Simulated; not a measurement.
# Angle-resolved view of monolayer H-MoSe2

How far below the vacuum do the levels of monolayer H-MoSe2 lie, and where along the normal do they sit?

From the literature, measured:
- Band energy, valence band maximum at K minus that at Gamma: 0.44 eV (micro-ARPES; exfoliated monolayer, graphene cap, graphite support; 110 K; Monolayer on graphite with graphene cap; analyzer energy resolution about 50 meV). “Determination of band offsets, hybridization, and exciton binding in 2D semiconductor heterostructures”, 2017, pmc:5298850.
- Spin–orbit splitting, valence band splitting at K: 180 meV (ARPES (earlier work); monolayer MoSe2; rounded literature value quoted for comparison). Quoted in “Electronic Structure, Surface Doping, and Optical Response in Epitaxial WSe2 Thin Films”, 2016, arxiv:1603.06308.
- Band energy, conduction band Q point against Fermi level: 0.86 eV (scanning tunneling spectroscopy; MBE-grown single layer on graphite; 77 K; sample bias relative to Fermi level; depends on doping and substrate alignment; compare only differences between critical points). “Probing critical point energies of transition metal dichalcogenides: surprising indirect gap of single layer SL-WSe2”, 2014, arxiv:1412.8487.

Program: an electronic-structure code. Level of theory: DFT, PBE, plane-wave PAW, default files, scalar-relativistic, in the first sound run; inputs show where later runs differ. Results are calculated unless marked as measured.

The database entry behind the starting cell has ideal inner coordinates that were not refined, so it need not match the best structure at ambient conditions.

### 1. The starting structure

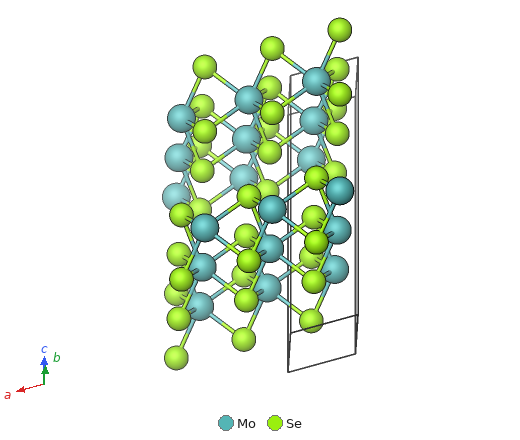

Start, viewed from a free direction; molybdenum teal, selenium green. 3×3×1 cells are drawn.

### 2. The crystal that the slab is cut from

The crystal itself, as given and without relaxation, is the reference for what the surface changes.

input.yaml reads:

```yaml
crystal:
  lattice:
    - [3.288, 0.0, 0.0]
    - [-1.644, 2.8474915276, 0.0]
    - [0.0, 0.0, 12.9]
  atoms:
    - { symbol: Mo, position: [0.6666666667, 0.3333333333, 0.75] }
    - { symbol: Mo, position: [0.3333333333, 0.6666666667, 0.25] }
    - { symbol: Se, position: [0.6666666667, 0.3333333333, 0.375] }
    - { symbol: Se, position: [0.3333333333, 0.6666666667, 0.875] }
    - { symbol: Se, position: [0.6666666667, 0.3333333333, 0.125] }
    - { symbol: Se, position: [0.3333333333, 0.6666666667, 0.625] }
kpoints:
  mp_grid: { grid: [12, 12, 2] }
scf:
  occupations: { method: fermi_dirac, width: 0.02 }
  n_extra_bands: 12
hamiltonian:
  xc: pbe
  pseudopotentials: { kind: paw }
output:
  forces: true
  stress: true
  efg: { contact_densities: true }
  dos:
    projected: true
    de: 0.05
    e_range: [-30, 12]
    nscf_kmesh: { grid: [12, 12, 4] }
```

The run is started by

```console
$ dft run input.yaml --threads 2 --pin off --max-ram 4096MiB --backend cpu --events-out ev --progress --plain --runs-dir out
```

Numbers of over 12 decimals in the logs are rounded to 6 here.

Log:

```text
scf.n_extra_bands = 12 over 46 filled bands (N_el = 92.0): the run solves 58 bands
Mo: output.efg is read without spin–orbit coupling, which moves field gradients at and beside such atoms by some per cent and up to a factor of two; PAW files take it under magnetization.noncollinear and magnetization.spin_orbit
Engine: dft, aarch64-unknown-linux-gnu
Pseudopotentials: kind: paw
Pseudopotential: Mo, paw, valence charge 14, recommended cutoff 420 eV (normal), Mo.paw
Pseudopotential: Se, paw, valence charge 16, recommended cutoff 420 eV (normal), Se.paw
Functional definition: PBE
  parameter kappa = 0.804
  parameter beta = 0.066725
  exchange = pbe_x(kappa = kappa, mu = beta*pi^2/3)
  correlation = pbe_c(beta = beta)
Crystal: 6 atoms, lattice volume = 120.777 Å³
Basis set: ecut = 420 eV, 2395 PW (Γ), exchange–correlation on 48×48×180 points (8 copies of the dense FFT grid, shifted against one another)
Bands: 58, of which v1, the nominal top of the filled ones, is band 46 counted from 1 (45 counted from 0)
Symmetry: 24 space group operations
Space group: P63/mmc (ITA 194), of the structure as read, at distance tolerance 4.9e-5 Å
k-points: 38 of 288
Non-local potential: Mo, projectors of the file, l = 0: 3, l = 1: 2, l = 2: 2, l = 3: 1
Non-local potential: Se, projectors of the file, l = 0: 2, l = 1: 2, l = 2: 3, l = 3: 1
PAW form: soft (Blöchl's): semilocal exchange-correlation on the pseudo side does not see the compensation charge
PAW one-centre angular grid: Mo, 590 points (default); XC on 64 Gauss nodes
PAW one-centre angular grid: Se, 590 points (default); XC on 64 Gauss nodes
Initial density: superposition of atomic densities (neutral atoms: chi_scale 0, normalization atom), corrected by the library's trained network
Initial wavefunctions: pseudopotential atomic-orbital guess
Functional: x = pbe(κ = 0.804, μ = 0.219515), c = pbe(β = 0.066725)
SCF iter   1: F=—  HF=-31792.206575 eV  |F-HF|=—  |Δ(HF+E_count)|=         —  Δρ=4.89e-3  dr2=7.82e-3  ethr=1.77e-3  ⟨swp⟩=6.3  Hψ=7939  notcnv=0  defer=4
preconditioner: auto → Resta (q_TF=auto, 2.607 Å⁻¹)  ε∞=5.5  [insulator: Δε(μ)=0.895 eV  Ē_g=9.577 eV  σ=0.020 eV  W_gap=1.00  n_scr=40 (ndim 8)  ℏωp=20.3 eV  f_vac=0.059  D(μ)=0.00/eV (n_scr^D=0)  ε∞_Penn≈5.5]
SCF iter   2: F=—  HF=-31792.215477 eV  |F-HF|=—  |Δ(HF+E_count)|=   8.90e-3  Δρ=2.81e-3  dr2=2.49e-3  ethr=8.50e-6  ⟨swp⟩=2.0  Hψ=3641  notcnv=0  defer=149
SCF iter   3: F=—  HF=-31792.219372 eV  |F-HF|=—  |Δ(HF+E_count)|=   3.89e-3  Δρ=1.02e-3  dr2=1.61e-3  ethr=2.70e-6  ⟨swp⟩=2.1  Hψ=3127  notcnv=0  defer=149
SCF iter   4: F=—  HF=-31792.219494 eV  |F-HF|=—  |Δ(HF+E_count)|=   1.22e-4  Δρ=1.04e-4  dr2=8.07e-6  ethr=1.75e-6  ⟨swp⟩=2.1  Hψ=2539  notcnv=0  defer=149
SCF iter   5: F=—  HF=-31792.219486 eV  |F-HF|=—  |Δ(HF+E_count)|=   8.56e-6  Δρ=3.37e-5  dr2=1.43e-6  ethr=8.77e-9  ⟨swp⟩=2.5  Hψ=3733  notcnv=0  defer=149
SCF iter   6: F=—  HF=-31792.219487 eV  |F-HF|=—  |Δ(HF+E_count)|=   1.28e-6  Δρ=8.40e-6  dr2=2.24e-7  ethr=1.55e-9  ⟨swp⟩=2.0  Hψ=2709  notcnv=0  defer=149
SCF iter   7: F=-31792.219487 eV  HF=-31792.219487 eV  |F-HF|=9.30e-9  |Δ(HF+E_count)|=   9.39e-8  Δρ=2.27e-6  dr2=9.56e-9  ethr=1.09e-10  ⟨swp⟩=9.3  Hψ=8148  notcnv=0
SCF 1 converged in 7 iterations: F = -31792.219487 eV  dr2 = 9.56e-9
  greatest PAW one-centre occupation: 1.000 electrons in one spin orbital (limit 2), on the Se atom at site 5 (counted from 0), in its partial waves of l = 2
NSCF: frozen V_eff on 57 k-points
SCF converged after 7 iterations
Free energy (F): -31792.219487 eV
Harris-Foulkes:  -31792.219487 eV  (|F-HF|=9.30e-9)
Internal energy: -31792.219487 eV  (E = F + TS)
E sigma→0 (E₀):  -31792.219487 eV
Fermi energy:    13.005030 eV
--- Per-component energies (eV) ---
  E_band       = -1628.638916
  E_kinetic    = 1365.636144
  E_local      = -12145.318075  (includes V_loc(G=0)·N_el)
  E_nonlocal   = -2095.757293
  E_hartree    = 5758.077492
  E_xc         = -788.294610
  E_vxc        = -856.829773  (∫ρ·V_xc dr)
  E_paw        = -14048.194443  (= ΣΔE_a)
  E_vpaw       = 587.481760  (= ΣTr[D̂ρ^β])
  E_aug_tail   = -0.002290  (compensation charges beyond the density's cutoff)
  E_ewald      = -9838.366413
  E_smearing   = -0.000000  (= −TS)
  E_closure    = -0.000000  (closes the sum)
  Σ components = -31792.219487   (vs F -31792.219487, Δ=0.00e0)
--- Forces (eV/Å), atoms counted from 1 ---
  atom   1  Mo     0.00000000     0.00000000    -0.00000000
  atom   2  Mo    -0.00000000    -0.00000000     0.00000000
  atom   3  Se    -0.00000000    -0.00000000     1.10212115
  atom   4  Se    -0.00000000     0.00000000     1.10212115
  atom   5  Se    -0.00000000    -0.00000000    -1.10212115
  atom   6  Se    -0.00000000     0.00000000    -1.10212115
  max |Σ_I F_I| component: 2.22e-16 eV/Å
--- Stress (GPa, compression-positive) ---
        6.227175       0.000000       0.000000
       -0.000000       6.227175       0.000000
        0.000000       0.000000      11.649378
  P = ⅓ Tr σ = 8.0346 GPa (80.346 kbar)
--- PAW observables at the nuclei: V_zz in 10²¹ V/m², potentials from the cell's mean, atoms counted from 1 ---
  atom   1  Mo V_zz =    -8.290012   η = 0.0000   by run symmetry: allowed
            electrostatic potential = -6352.841026 V   contact ρ = 595250.701196 e/Å³
  atom   2  Mo V_zz =    -8.290012   η = 0.0000   by run symmetry: allowed
            electrostatic potential = -6352.841026 V   contact ρ = 595250.701196 e/Å³
  atom   3  Se V_zz =   -11.434299   η = 0.0000   by run symmetry: allowed
            electrostatic potential = -4714.213036 V   contact ρ = 262887.002579 e/Å³
  atom   4  Se V_zz =   -11.434299   η = 0.0000   by run symmetry: allowed
            electrostatic potential = -4714.213036 V   contact ρ = 262887.002579 e/Å³
  atom   5  Se V_zz =   -11.434299   η = 0.0000   by run symmetry: allowed
            electrostatic potential = -4714.213036 V   contact ρ = 262887.002579 e/Å³
  atom   6  Se V_zz =   -11.434299   η = 0.0000   by run symmetry: allowed
            electrostatic potential = -4714.213036 V   contact ρ = 262887.002579 e/Å³
--- Band table (eV; the first three rows and the last of 38) ---
  k-point 0: bands = [... 42 lower, 10.7574, 11.5062, 11.7089, 12.5873, 14.9952, 14.9952, 15.0459, 15.0459, ... 8 higher]
  k-point 1: bands = [... 42 lower, 10.7380, 10.7380, 12.3914, 12.3914, 15.0125, 15.0125, 15.0125, 15.0125, ... 8 higher]
  k-point 2: bands = [... 42 lower, 10.8189, 11.5161, 11.8724, 12.4134, 14.7718, 14.7995, 14.9595, 15.0788, ... 8 higher]
  k-point 37: bands = [... 42 lower, 9.9793, 9.9793, 12.0019, 12.0019, 13.4772, 13.4772, 14.7971, 14.7971, ... 8 higher]
```

Wall time 14 s (2 threads of Arm Neoverse V2, shared host); peak memory 0.56 GiB; 27 s of CPU time.

In the SCF lines HF is the Harris–Foulkes energy and dr2 the Hartree energy of the density residual, in eV; the loop may stop once dr2 is under the threshold and the program's other checks hold. Hψ counts applications of the Hamiltonian.

This step gave:

* free energy: -31792.2195 eV
* Fermi energy: 13.01 eV
* symmetry operations: 24
* pressure: 8.035 GPa
* gap on the k-mesh: 0.8881 eV
* zero of energy: valence-band maximum
* share of occupied states in no projected shell: 0.0092 of the occupied states in the window

This run's widths, added to any smearing of the DOS itself: Gaussian 0.1 eV, Lorentzian 0.05 eV plus 0.03 an eV of depth. Table of intensity by binding energy, zero at the valence-band maximum; values in % of the maximum within 13 eV:

| binding energy (eV) | 60 eV | 1486.7 eV | 5414.7 eV | 5950 eV |
| --- | --- | --- | --- | --- |
| 0.0 | 2.10 | 2.18 | 0.928 | 0.864 |
| 2.5 | 54.8 | 67.6 | 30.8 | 28.6 |
| 5.0 | 23.9 | 33.8 | 16.8 | 15.7 |
| 7.5 | 1.03 | 1.50 | 0.909 | 0.871 |
| 10.0 | 0.672 | 1.15 | 1.12 | 1.11 |
| 12.5 | 13.2 | 23.9 | 26.2 | 26.2 |
| 15.0 | 4.06 | 8.37 | 9.75 | 9.77 |

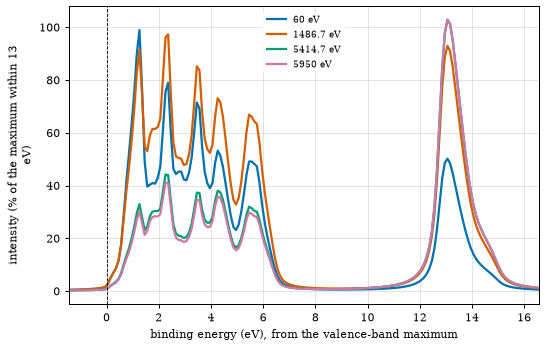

Intensity against binding energy.

Maxima picked by a test of local sharpness, so broad peaks and shoulders can be missing; peaks within 0.45 eV of a curve's cut are left out. Valence peaks, by row:

| photon energy (eV) | binding energy (eV) | height (% of the maximum within 13 eV) | main shell | its share (%) |
| --- | --- | --- | --- | --- |
| 60 | 13.03 | 50.24 | Se 4s | 73.27 |
| 60 | 5.685 | 48.19 | Mo 4d | 69.62 |
| 60 | 5.485 | 49.72 | Mo 4d | 68.56 |
| 60 | 4.285 | 53.29 | Mo 4d | 66.54 |
| 60 | 3.485 | 73.34 | Mo 4d | 76.21 |
| 60 | 2.835 | 45.86 | Mo 4d | 80.39 |
| 60 | 2.335 | 80.96 | Mo 4d | 74.3 |
| 60 | 1.735 | 41.12 | Mo 4d | 62.91 |
| 60 | 1.235 | 100 | Mo 4d | 88.53 |
| 1487 | 13.08 | 93.1 | Se 4s | 89.01 |
| 1487 | 5.685 | 64.31 | Se 4p | 61.2 |
| 1487 | 5.485 | 67.56 | Se 4p | 62.22 |
| 1487 | 4.285 | 73.41 | Se 4p | 57.6 |
| 1487 | 3.485 | 87.65 | Se 4p | 54.36 |
| 1487 | 2.335 | 100 | Se 4p | 55.99 |
| 1487 | 1.235 | 92.11 | Mo 4d | 64.39 |
| 5415 | 13.08 | 103.2 | Se 4s | 96.82 |
| 5415 | 5.685 | 30.43 | Se 4p | 73.97 |
| 5415 | 5.485 | 32.27 | Se 4p | 74.49 |
| 5415 | 4.285 | 38.27 | Se 4p | 63.19 |
| 5415 | 3.485 | 38.45 | Se 4p | 70.86 |
| 5415 | 2.335 | 45.21 | Se 4p | 70.81 |
| 5415 | 1.235 | 33.05 | Se 4p | 52.88 |
| 5950 | 13.08 | 103.2 | Se 4s | 97.1 |
| 5950 | 5.735 | 28.38 | Se 4p | 74.33 |
| 5950 | 5.485 | 30.11 | Se 4p | 74.76 |
| 5950 | 4.285 | 36.09 | Se 4p | 62.75 |
| 5950 | 3.485 | 35.67 | Se 4p | 71.54 |
| 5950 | 2.335 | 42.05 | Se 4p | 71.31 |
| 5950 | 1.235 | 30.26 | Se 4p | 54.09 |

Recipe: projected DOS times atomic cross section and asymmetry factor (linear light, 54.7° from the polarisation), occupied states only, Fermi edge at 77 K, a Lorentzian width of 0.05 eV growing by 0.03 eV per eV of binding energy, and a resolution of 0.1 eV. Curves are cut 10 eV under the photon energy, above any shell that the free atom's threshold puts out of reach, or at the lower edge of the window: 16.6 eV at 60 eV, 16.6 eV at 1486.7 eV, 16.6 eV at 5414.7 eV and 16.6 eV at 5950 eV. Matrix elements of the solid and inelastic losses aren't modelled, nor non-dipole terms, which matter above 3 keV.

Share of each shell in the spectrum's area (%), by photon energy:

| shell | 60 eV | 1486.7 eV | 5414.7 eV | 5950 eV |
| --- | --- | --- | --- | --- |
| Mo 5s | 0.6 | 0.8 | 1.6 | 1.7 |
| Mo 4d | 63.9 | 31.4 | 10.7 | 9.6 |
| Se 4s | 16.6 | 27.2 | 51.3 | 53.3 |
| Se 4p | 18.9 | 40.5 | 36.2 | 35.2 |

(Continued in part 2 of 5.)

[Logs are printed without paths, hosts, clocks, repeated set-up lines and the standing remarks that a program may print on its own settings, such as how far it seeks lower states.]

[Hosts, paths, dates, database ids (printed as entryN), source tags and the programs' standing remarks are cut or masked in the printed files.]

[Maps of the electrostatic potential energy from the program leave out the sawtooth potential of an applied field or a dipole correction, so their vacuum need not be flat; work functions include it.]
